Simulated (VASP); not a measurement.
# How the atoms sit in SiC

SiC in the hexagonal space group P6₃mc, a = 3.080 Å and c = 15.098 Å. The picture shows the structure after relaxing cell and atoms with PBE with TS dispersion in VASP.

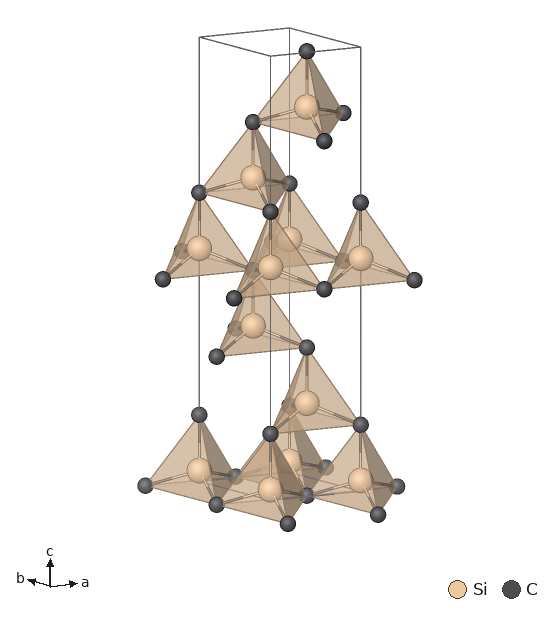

The Si atoms sit inside the shaded polyhedra. Thin lines mark the conventional cell. Atoms beyond the cell are drawn where they complete the neighbours of those inside.

Each Si has four C neighbours, 1.88–1.89 Å away, at the corners of a regular tetrahedron. The SiC₄ tetrahedra share corners with one another. Each C is bound to four Si. The bonds link all atoms into one three-dimensional net.

With 6 formula units in a cell of 124.0 Å³ the density is 3.22 g/cm³.

Run time: 5.9 min on 8 MPI ranks of Intel Xeon Platinum 8375C at 2.90GHz (Ice Lake), shared host (VASP, cell relaxation, PBE with dispersion, SiC, 12 atoms, k-mesh 8×8×2, cutoff 560 eV).
